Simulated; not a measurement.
Geometry relaxation of Ti3N3Cl (part 2 of 3)

Ti3N3Cl (slab, 7 atoms in the cell); DFT PBE, scalar-relativistic, plane waves, PAW, PAW set soft_1, no spin polarisation; cutoff 420 eV, 9×9×1 k-mesh, Gaussian smearing of 0.1 eV. The structure derives from an entry of the Crystallography Open Database. The input holds or restrains some coordinates.

Geometry of the input (Å; fractional positions):
```
3.0029  0.0000  0.0000
0.0000  3.0029  0.0000
0.0000  0.0000  19.7585
Ti 0.5000  0.5000  0.2024
N  0.0000  0.0000  0.2024
Ti 0.0000  0.0000  0.3072
N  0.5000  0.5000  0.3056
Ti 0.5000  0.5000  0.4077
N  0.0000  0.0000  0.4180
Cl 0.0000  0.0000  0.5060
```

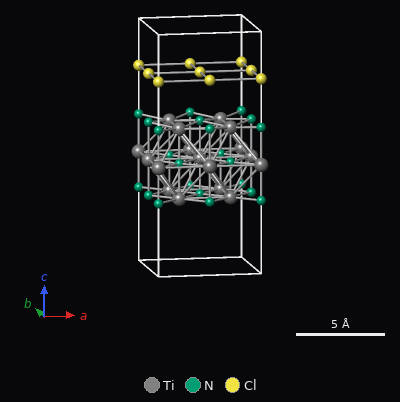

The geometry at step 7 of the log (ball-and-stick view of the 2 × 2 repeat of the cell, with the vacuum cut short, seen slightly off an axis).

Log, continued
```
SCF iter   1: F=—  HF=-9738.602943 eV  |F-HF|=—  |Δ(HF+E_count)|=         —  Δρ=1.35e-2  dr2=2.62e0  ethr=3.10e-3  p=-0.179 e·Å  D=-1.81e-1 V/Å  ΔV_dip=3.58 eV  dr2_dipole=1.30e0  V_vac-E_F(+/−)=6.23/2.65 eV  ⟨swp⟩=3.9  Hψ=1213  notcnv=0  defer=23
efield: sawtooth ramp at fractional position 0.8342 (handed on by an earlier solve), width 0.0400; the density the first Hamiltonian is built on has a dipole p = -0.179 e·Å; the dipole correction subtracts the counter field D = -1.81e-1 V/Å, which shifts the + side's vacuum level by +3.58 eV against the − side's; the planar-averaged density in the ramp window peaks in size at 6.1e-6 e/Å³
preconditioner: auto → LDOS  [metal: Δε(μ)=0.032 eV  Ē_g=7.926 eV  σ=0.100 eV  W_gap=0.18  n_scr=34 (ndim 8)  ℏωp=16.2 eV  f_vac=0.511  D(μ)=3.53/eV (n_scr^D=10)  β→1.0]
SCF iter   2: F=—  HF=-9738.573661 eV  |F-HF|=—  |Δ(HF+E_count)|=   2.93e-2  Δρ=1.13e-2  dr2=1.44e0  ethr=3.10e-3  p=-0.248 e·Å  D=-2.52e-1 V/Å  ΔV_dip=4.98 eV  dr2_dipole=6.73e-1  V_vac-E_F(+/−)=7.32/2.34 eV  ⟨swp⟩=2.1  Hψ=801  notcnv=0  defer=18
SCF iter   3: F=—  HF=-9738.512041 eV  |F-HF|=—  |Δ(HF+E_count)|=   6.16e-2  Δρ=1.78e-3  dr2=1.10e-2  ethr=2.47e-3  p=-0.211 e·Å  D=-2.15e-1 V/Å  ΔV_dip=4.24 eV  dr2_dipole=1.50e-3  V_vac-E_F(+/−)=6.71/2.46 eV  ⟨swp⟩=2.1  Hψ=667  notcnv=0  defer=19
SCF iter   4: F=—  HF=-9738.505806 eV  |F-HF|=—  |Δ(HF+E_count)|=   6.24e-3  Δρ=4.83e-4  dr2=6.97e-4  ethr=1.89e-5  p=-0.217 e·Å  D=-2.20e-1 V/Å  ΔV_dip=4.35 eV  dr2_dipole=1.01e-7  V_vac-E_F(+/−)=6.79/2.44 eV  ⟨swp⟩=3.0  Hψ=1079  notcnv=0  defer=18
SCF iter   5: F=—  HF=-9738.505803 eV  |F-HF|=—  |Δ(HF+E_count)|=   2.39e-6  Δρ=1.40e-4  dr2=2.01e-4  ethr=1.20e-6  p=-0.217 e·Å  D=-2.21e-1 V/Å  ΔV_dip=4.36 eV  dr2_dipole=7.48e-5  V_vac-E_F(+/−)=6.78/2.42 eV  ⟨swp⟩=2.1  Hψ=739  notcnv=0  defer=18
SCF iter   6: F=-9738.505801 eV  HF=-9738.505802 eV  |F-HF|=1.22e-6  |Δ(HF+E_count)|=   1.28e-6  Δρ=2.90e-5  dr2=3.23e-6  ethr=1.72e-7  p=-0.217 e·Å  D=-2.21e-1 V/Å  ΔV_dip=4.36 eV  dr2_dipole=4.10e-8  V_vac-E_F(+/−)=6.77/2.41 eV  ⟨swp⟩=11.5  Hψ=2749  notcnv=0
SCF 4 converged in 6 iterations: F = -9738.505801 eV  dr2 = 3.23e-6
relax step   4: F+E_penalty+E_count = -9738.50580094 eV  Δ(F+E_penalty+E_count) = -2.967e-1 eV  max|allowed force component| = 1.213e0 eV/Å  Δτ_max = 0.2000 Å  (6 SCF iters, dr2 threshold 1.00e-4 eV, accepted)
iter 1 solved again at ethr=2.48e-3 eV; its pass at ethr=3.10e-3 eV (dr2=1.44e0 eV) is discarded
SCF iter   1: F=—  HF=-9738.743844 eV  |F-HF|=—  |Δ(HF+E_count)|=         —  Δρ=1.17e-2  dr2=1.47e0  ethr=2.48e-3  p=-0.217 e·Å  D=-2.21e-1 V/Å  ΔV_dip=4.36 eV  dr2_dipole=7.53e-1  V_vac-E_F(+/−)=6.84/2.48 eV  ⟨swp⟩=1.1  Hψ=1762  notcnv=0  defer=15
efield: sawtooth ramp at fractional position 0.8342 (handed on by an earlier solve), width 0.0400; the density the first Hamiltonian is built on has a dipole p = -0.217 e·Å; the dipole correction subtracts the counter field D = -2.21e-1 V/Å, which shifts the + side's vacuum level by +4.36 eV against the − side's; the planar-averaged density in the ramp window peaks in size at 4.9e-6 e/Å³
preconditioner: auto → LDOS  [metal: Δε(μ)=0.044 eV  Ē_g=7.735 eV  σ=0.100 eV  W_gap=0.24  n_scr=34 (ndim 8)  ℏωp=16.2 eV  f_vac=0.502  D(μ)=4.94/eV (n_scr^D=34)  β→1.0]
SCF iter   2: F=—  HF=-9738.704311 eV  |F-HF|=—  |Δ(HF+E_count)|=   3.95e-2  Δρ=5.92e-3  dr2=6.98e-2  ethr=2.48e-3  p=-0.248 e·Å  D=-2.51e-1 V/Å  ΔV_dip=4.97 eV  dr2_dipole=2.32e-3  V_vac-E_F(+/−)=7.25/2.28 eV  ⟨swp⟩=2.0  Hψ=644  notcnv=0  defer=15
SCF iter   3: F=—  HF=-9738.696100 eV  |F-HF|=—  |Δ(HF+E_count)|=   8.21e-3  Δρ=2.37e-3  dr2=1.97e-2  ethr=1.20e-4  p=-0.238 e·Å  D=-2.42e-1 V/Å  ΔV_dip=4.77 eV  dr2_dipole=6.71e-3  V_vac-E_F(+/−)=7.09/2.32 eV  ⟨swp⟩=3.0  Hψ=989  notcnv=0  defer=19
SCF iter   4: F=—  HF=-9738.693830 eV  |F-HF|=—  |Δ(HF+E_count)|=   2.27e-3  Δρ=6.95e-4  dr2=1.78e-3  ethr=3.39e-5  p=-0.241 e·Å  D=-2.45e-1 V/Å  ΔV_dip=4.83 eV  dr2_dipole=4.88e-4  V_vac-E_F(+/−)=7.13/2.30 eV  ⟨swp⟩=2.0  Hψ=674  notcnv=0  defer=19
SCF iter   5: F=—  HF=-9738.693709 eV  |F-HF|=—  |Δ(HF+E_count)|=   1.21e-4  Δρ=1.02e-4  dr2=6.76e-5  ethr=3.07e-6  p=-0.242 e·Å  D=-2.46e-1 V/Å  ΔV_dip=4.85 eV  dr2_dipole=1.21e-5  V_vac-E_F(+/−)=7.15/2.30 eV  ⟨swp⟩=2.1  Hψ=722  notcnv=0  defer=19
SCF iter   6: F=-9738.693715 eV  HF=-9738.693720 eV  |F-HF|=4.73e-6  |Δ(HF+E_count)|=   1.05e-5  Δρ=4.61e-5  dr2=6.53e-6  ethr=1.16e-7  p=-0.242 e·Å  D=-2.46e-1 V/Å  ΔV_dip=4.86 eV  dr2_dipole=7.63e-7  V_vac-E_F(+/−)=7.16/2.30 eV  ⟨swp⟩=12.1  Hψ=2646  notcnv=0
SCF 5 converged in 6 iterations: F = -9738.693715 eV  dr2 = 6.53e-6
relax step   5: F+E_penalty+E_count = -9738.69371508 eV  Δ(F+E_penalty+E_count) = -1.879e-1 eV  max|allowed force component| = 7.966e-1 eV/Å  Δτ_max = 0.2000 Å  (6 SCF iters, dr2 threshold 1.00e-4 eV, accepted)
iter 1 solved again at ethr=2.22e-4 eV; its pass at ethr=3.10e-3 eV (dr2=1.29e-1 eV) is discarded
SCF iter   1: F=—  HF=-9738.869870 eV  |F-HF|=—  |Δ(HF+E_count)|=         —  Δρ=7.63e-3  dr2=1.38e-1  ethr=2.22e-4  p=-0.242 e·Å  D=-2.46e-1 V/Å  ΔV_dip=4.86 eV  dr2_dipole=4.37e-2  V_vac-E_F(+/−)=7.17/2.31 eV  ⟨swp⟩=2.0  Hψ=1747  notcnv=0  defer=18
efield: sawtooth ramp at fractional position 0.8342 (handed on by an earlier solve), width 0.0400; the density the first Hamiltonian is built on has a dipole p = -0.242 e·Å; the dipole correction subtracts the counter field D = -2.46e-1 V/Å, which shifts the + side's vacuum level by +4.86 eV against the − side's; the planar-averaged density in the ramp window peaks in size at 4.6e-6 e/Å³
preconditioner: auto → LDOS  [metal: Δε(μ)=0.026 eV  Ē_g=7.638 eV  σ=0.100 eV  W_gap=0.14  n_scr=34 (ndim 8)  ℏωp=16.2 eV  f_vac=0.492  D(μ)=4.68/eV (n_scr^D=24)  β→1.0]
SCF iter   2: F=—  HF=-9738.869520 eV  |F-HF|=—  |Δ(HF+E_count)|=   3.50e-4  Δρ=9.15e-3  dr2=5.11e-1  ethr=2.22e-4  p=-0.266 e·Å  D=-2.71e-1 V/Å  ΔV_dip=5.35 eV  dr2_dipole=2.23e-1  V_vac-E_F(+/−)=7.57/2.22 eV  ⟨swp⟩=2.7  Hψ=857  notcnv=0  defer=18  recentre
SCF iter   3: F=—  HF=-9738.848093 eV  |F-HF|=—  |Δ(HF+E_count)|=   2.14e-2  Δρ=2.36e-3  dr2=1.80e-2  ethr=2.22e-4  p=-0.253 e·Å  D=-2.57e-1 V/Å  ΔV_dip=5.08 eV  dr2_dipole=7.06e-3  V_vac-E_F(+/−)=7.36/2.29 eV  ⟨swp⟩=2.0  Hψ=951  notcnv=0  defer=19
SCF iter   4: F=—  HF=-9738.845991 eV  |F-HF|=—  |Δ(HF+E_count)|=   2.10e-3  Δρ=3.12e-4  dr2=2.33e-4  ethr=3.10e-5  p=-0.259 e·Å  D=-2.64e-1 V/Å  ΔV_dip=5.21 eV  dr2_dipole=4.05e-5  V_vac-E_F(+/−)=7.48/2.27 eV  ⟨swp⟩=2.1  Hψ=758  notcnv=0  defer=19
SCF iter   5: F=—  HF=-9738.845971 eV  |F-HF|=—  |Δ(HF+E_count)|=   2.02e-5  Δρ=1.49e-4  dr2=5.45e-5  ethr=1.72e-7  p=-0.260 e·Å  D=-2.64e-1 V/Å  ΔV_dip=5.22 eV  dr2_dipole=1.33e-5  V_vac-E_F(+/−)=7.48/2.27 eV  ⟨swp⟩=11.0  Hψ=3080  notcnv=0
SCF iter   6: F=-9738.845965 eV  HF=-9738.845971 eV  |F-HF|=6.69e-6  |Δ(HF+E_count)|=   5.22e-7  Δρ=5.45e-5  dr2=7.18e-6  ethr=9.40e-8  p=-0.260 e·Å  D=-2.64e-1 V/Å  ΔV_dip=5.22 eV  dr2_dipole=1.37e-6  V_vac-E_F(+/−)=7.49/2.27 eV  ⟨swp⟩=6.8  Hψ=1950  notcnv=0
SCF 6 converged in 6 iterations: F = -9738.845965 eV  dr2 = 7.18e-6
relax step   6: F+E_penalty+E_count = -9738.84596464 eV  Δ(F+E_penalty+E_count) = -1.522e-1 eV  max|allowed force component| = 6.554e-1 eV/Å  Δτ_max = 0.2000 Å  (6 SCF iters, dr2 threshold 1.00e-4 eV, accepted)
SCF iter   1: F=—  HF=-9738.945738 eV  |F-HF|=—  |Δ(HF+E_count)|=         —  Δρ=4.79e-3  dr2=6.52e-2  ethr=2.37e-3  p=-0.260 e·Å  D=-2.64e-1 V/Å  ΔV_dip=5.22 eV  dr2_dipole=2.72e-2  V_vac-E_F(+/−)=7.45/2.22 eV  ⟨swp⟩=2.7  Hψ=969  notcnv=0  defer=14
efield: sawtooth ramp at fractional position 0.8342 (handed on by an earlier solve), width 0.0400; the density the first Hamiltonian is built on has a dipole p = -0.260 e·Å; the dipole correction subtracts the counter field D = -2.64e-1 V/Å, which shifts the + side's vacuum level by +5.22 eV against the − side's; the planar-averaged density in the ramp window peaks in size at 4.3e-6 e/Å³
preconditioner: auto → LDOS  [metal: Δε(μ)=0.081 eV  Ē_g=7.592 eV  σ=0.100 eV  W_gap=0.39  n_scr=34 (ndim 8)  ℏωp=16.2 eV  f_vac=0.482  D(μ)=4.48/eV (n_scr^D=24)  β→1.0]
SCF iter   2: F=—  HF=-9738.940952 eV  |F-HF|=—  |Δ(HF+E_count)|=   4.79e-3  Δρ=2.02e-3  dr2=1.32e-2  ethr=1.12e-4  p=-0.264 e·Å  D=-2.68e-1 V/Å  ΔV_dip=5.30 eV  dr2_dipole=2.54e-3  V_vac-E_F(+/−)=7.54/2.24 eV  ⟨swp⟩=2.7  Hψ=905  notcnv=0  defer=16
SCF iter   3: F=—  HF=-9738.940970 eV  |F-HF|=—  |Δ(HF+E_count)|=   1.78e-5  Δρ=2.11e-3  dr2=1.13e-2  ethr=2.27e-5  p=-0.266 e·Å  D=-2.70e-1 V/Å  ΔV_dip=5.34 eV  dr2_dipole=3.65e-4  V_vac-E_F(+/−)=7.59/2.25 eV  ⟨swp⟩=3.0  Hψ=808  notcnv=0  defer=16
SCF iter   4: F=—  HF=-9738.939233 eV  |F-HF|=—  |Δ(HF+E_count)|=   1.74e-3  Δρ=3.10e-4  dr2=2.57e-4  ethr=1.96e-5  p=-0.265 e·Å  D=-2.69e-1 V/Å  ΔV_dip=5.31 eV  dr2_dipole=4.58e-5  V_vac-E_F(+/−)=7.56/2.25 eV  ⟨swp⟩=2.1  Hψ=746  notcnv=0  defer=16
SCF iter   5: F=-9738.939178 eV  HF=-9738.939183 eV  |F-HF|=4.62e-6  |Δ(HF+E_count)|=   4.97e-5  Δρ=7.37e-5  dr2=1.12e-5  ethr=1.72e-7  p=-0.264 e·Å  D=-2.68e-1 V/Å  ΔV_dip=5.30 eV  dr2_dipole=5.14e-8  V_vac-E_F(+/−)=7.56/2.25 eV  ⟨swp⟩=10.3  Hψ=2999  notcnv=0
SCF 7 converged in 5 iterations: F = -9738.939178 eV  dr2 = 1.12e-5
relax step   7: F+E_penalty+E_count = -9738.93917838 eV  Δ(F+E_penalty+E_count) = -9.321e-2 eV  max|allowed force component| = 2.955e-1 eV/Å  Δτ_max = 0.2000 Å  (5 SCF iters, dr2 threshold 1.00e-4 eV, accepted)
SCF iter   1: F=—  HF=-9738.980250 eV  |F-HF|=—  |Δ(HF+E_count)|=         —  Δρ=5.20e-3  dr2=1.01e-1  ethr=1.05e-3  p=-0.264 e·Å  D=-2.68e-1 V/Å  ΔV_dip=5.30 eV  dr2_dipole=5.24e-2  V_vac-E_F(+/−)=7.53/2.22 eV  ⟨swp⟩=2.7  Hψ=1003  notcnv=0  defer=14
efield: sawtooth ramp at fractional position 0.8342 (handed on by an earlier solve), width 0.0400; the density the first Hamiltonian is built on has a dipole p = -0.264 e·Å; the dipole correction subtracts the counter field D = -2.68e-1 V/Å, which shifts the + side's vacuum level by +5.30 eV against the − side's; the planar-averaged density in the ramp window peaks in size at 5.5e-6 e/Å³
preconditioner: auto → LDOS  [insulator: Δε(μ)=0.111 eV  Ē_g=7.567 eV  σ=0.100 eV  W_gap=0.53  n_scr=34 (ndim 8)  ℏωp=16.2 eV  f_vac=0.473  D(μ)=4.49/eV (n_scr^D=24)  ε∞_Penn≈5.6  β→1.0]
SCF iter   2: F=—  HF=-9738.974900 eV  |F-HF|=—  |Δ(HF+E_count)|=   5.35e-3  Δρ=1.69e-3  dr2=6.12e-3  ethr=1.75e-4  p=-0.265 e·Å  D=-2.69e-1 V/Å  ΔV_dip=5.32 eV  dr2_dipole=2.32e-7  V_vac-E_F(+/−)=7.57/2.25 eV  ⟨swp⟩=2.5  Hψ=887  notcnv=0  defer=15
SCF iter   3: F=—  HF=-9738.973999 eV  |F-HF|=—  |Δ(HF+E_count)|=   9.01e-4  Δρ=1.04e-3  dr2=3.02e-3  ethr=1.05e-5  p=-0.269 e·Å  D=-2.73e-1 V/Å  ΔV_dip=5.39 eV  dr2_dipole=1.39e-4  V_vac-E_F(+/−)=7.65/2.26 eV  ⟨swp⟩=3.8  Hψ=841  notcnv=0  defer=15
SCF iter   4: F=—  HF=-9738.973358 eV  |F-HF|=—  |Δ(HF+E_count)|=   6.41e-4  Δρ=3.59e-4  dr2=3.06e-4  ethr=5.20e-6  p=-0.267 e·Å  D=-2.71e-1 V/Å  ΔV_dip=5.35 eV  dr2_dipole=1.10e-5  V_vac-E_F(+/−)=7.61/2.26 eV  ⟨swp⟩=2.6  Hψ=747  notcnv=0  defer=15
SCF iter   5: F=—  HF=-9738.973276 eV  |F-HF|=—  |Δ(HF+E_count)|=   8.11e-5  Δρ=1.08e-4  dr2=2.55e-5  ethr=5.28e-7  p=-0.266 e·Å  D=-2.70e-1 V/Å  ΔV_dip=5.34 eV  dr2_dipole=8.04e-8  V_vac-E_F(+/−)=7.60/2.26 eV  ⟨swp⟩=3.0  Hψ=802  notcnv=0  defer=15
SCF iter   6: F=-9738.973273 eV  HF=-9738.973273 eV  |F-HF|=3.15e-7  |Δ(HF+E_count)|=   3.62e-6  Δρ=2.01e-5  dr2=1.23e-6  ethr=3.06e-8  p=-0.266 e·Å  D=-2.70e-1 V/Å  ΔV_dip=5.33 eV  dr2_dipole=9.72e-8  V_vac-E_F(+/−)=7.60/2.27 eV  ⟨swp⟩=12.7  Hψ=2710  notcnv=0
SCF 8 converged in 6 iterations: F = -9738.973273 eV  dr2 = 1.23e-6
relax step   8: F+E_penalty+E_count = -9738.97327252 eV  Δ(F+E_penalty+E_count) = -3.409e-2 eV  max|allowed force component| = 7.613e-2 eV/Å  Δτ_max = 0.1934 Å  (6 SCF iters, dr2 threshold 1.78e-5 eV, accepted)
SCF iter   1: F=—  HF=-9738.978893 eV  |F-HF|=—  |Δ(HF+E_count)|=         —  Δρ=2.67e-3  dr2=2.12e-2  ethr=3.97e-4  p=-0.266 e·Å  D=-2.70e-1 V/Å  ΔV_dip=5.33 eV  dr2_dipole=1.06e-2  V_vac-E_F(+/−)=7.59/2.25 eV  ⟨swp⟩=2.1  Hψ=889  notcnv=0  defer=9
efield: sawtooth ramp at fractional position 0.8342 (handed on by an earlier solve), width 0.0400; the density the first Hamiltonian is built on has a dipole p = -0.266 e·Å; the dipole correction subtracts the counter field D = -2.70e-1 V/Å, which shifts the + side's vacuum level by +5.33 eV against the − side's; the planar-averaged density in the ramp window peaks in size at 6.3e-6 e/Å³
preconditioner: auto → LDOS  [metal: Δε(μ)=0.103 eV  Ē_g=7.561 eV  σ=0.100 eV  W_gap=0.50  n_scr=34 (ndim 8)  ℏωp=16.2 eV  f_vac=0.469  D(μ)=4.49/eV (n_scr^D=24)  β→1.0]
SCF iter   2: F=—  HF=-9738.977456 eV  |F-HF|=—  |Δ(HF+E_count)|=   1.44e-3  Δρ=9.47e-4  dr2=2.02e-3  ethr=3.65e-5  p=-0.265 e·Å  D=-2.69e-1 V/Å  ΔV_dip=5.32 eV  dr2_dipole=6.57e-5  V_vac-E_F(+/−)=7.59/2.27 eV  ⟨swp⟩=3.0  Hψ=901  notcnv=0  defer=9
SCF iter   3: F=—  HF=-9738.976911 eV  |F-HF|=—  |Δ(HF+E_count)|=   5.45e-4  Δρ=3.69e-4  dr2=4.36e-4  ethr=3.48e-6  p=-0.267 e·Å  D=-2.72e-1 V/Å  ΔV_dip=5.37 eV  dr2_dipole=8.79e-5  V_vac-E_F(+/−)=7.64/2.27 eV  ⟨swp⟩=3.0  Hψ=808  notcnv=0  defer=9
SCF iter   4: F=—  HF=-9738.976820 eV  |F-HF|=—  |Δ(HF+E_count)|=   9.15e-5  Δρ=8.42e-5  dr2=1.88e-5  ethr=7.51e-7  p=-0.266 e·Å  D=-2.71e-1 V/Å  ΔV_dip=5.35 eV  dr2_dipole=5.41e-6  V_vac-E_F(+/−)=7.62/2.27 eV  ⟨swp⟩=3.0  Hψ=786  notcnv=0  defer=9
SCF iter   5: F=—  HF=-9738.976972 eV  |F-HF|=—  |Δ(HF+E_count)|=   1.53e-4  Δρ=2.62e-5  dr2=1.52e-6  ethr=3.24e-8  p=-0.266 e·Å  D=-2.70e-1 V/Å  ΔV_dip=5.34 eV  dr2_dipole=2.74e-8  V_vac-E_F(+/−)=7.62/2.27 eV  ⟨swp⟩=3.0  Hψ=821  notcnv=0  defer=9
SCF iter   6: F=—  HF=-9738.976972 eV  |F-HF|=—  |Δ(HF+E_count)|=   4.23e-8  Δρ=6.23e-6  dr2=2.02e-7  ethr=2.63e-9  p=-0.266 e·Å  D=-2.70e-1 V/Å  ΔV_dip=5.34 eV  dr2_dipole=3.05e-8  V_vac-E_F(+/−)=7.62/2.28 eV  ⟨swp⟩=3.0  Hψ=957  notcnv=0  defer=9
SCF iter   7: F=-9738.976972 eV  HF=-9738.976972 eV  |F-HF|=5.50e-8  |Δ(HF+E_count)|=   3.33e-8  Δρ=4.60e-6  dr2=6.20e-8  ethr=1.72e-10  p=-0.266 e·Å  D=-2.70e-1 V/Å  ΔV_dip=5.34 eV  dr2_dipole=1.02e-8  V_vac-E_F(+/−)=7.62/2.28 eV  ⟨swp⟩=11.2  Hψ=2631  notcnv=0
SCF 9 converged in 7 iterations: F = -9738.976972 eV  dr2 = 6.20e-8
relax step   9: F+E_penalty+E_count = -9738.97697220 eV  Δ(F+E_penalty+E_count) = -3.700e-3 eV  max|allowed force component| = 7.477e-3 eV/Å  Δτ_max = 0.0923 Å  (7 SCF iters, accepted)
```

Timing: a run of the PBE relaxation behind this (7 atoms in its input) took 45 s on 2 threads of Arm Neoverse V2, with a peak memory of 0.44 GiB. Command: `dft run input.yaml --threads 2 --pin off --max-ram 6144MiB --backend cpu --events-out ev --progress --plain --runs-dir out`. The host was shared, so the time is rough. The program was a development build.
